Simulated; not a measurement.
# Electron bands of GaSe

A single layer of GaSe with a hexagonal cell, 4.8 Å from its lowest to its highest nuclei, a = 3.826 Å in the plane. The plot shows bands taken from a PBE calculation by the program (a plane-wave cutoff of 420 eV and 8 × 8 × 1 k-points). Zero is the top of the valence band.

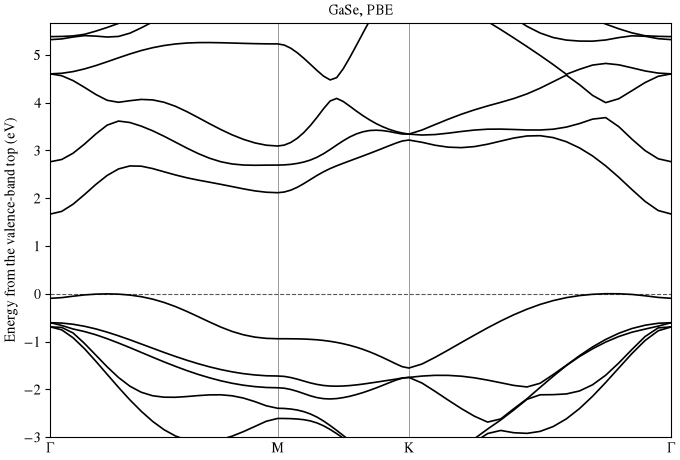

On the lines shown, the highest filled state is between Γ and K (about 25 % of the way from Γ), the lowest empty one at Γ. That makes an indirect gap of 1.67 eV. Vertical transitions start at 1.76 eV, at Γ. Another maximum, between Γ and M (about 25 % of the way from Γ), lies only 3 meV lower. PBE as a rule gives too small a gap, so the measured one is probably larger. Spin–orbit coupling isn't included.

| point | highest filled (eV) | lowest empty (eV) | difference (eV) |
| --- | --- | --- | --- |
| Γ | −0.10 | 1.67 | 1.76 |
| M | −0.94 | 2.11 | 3.06 |
| K | −1.55 | 3.22 | 4.77 |

Measured cost: 2.6 s on 4 threads of AMD EPYC 9R14 (Zen 4), shared host (SCF and bands, PBE, GaSe, 4 atoms, k-mesh 8×8×1, cutoff 420 eV).
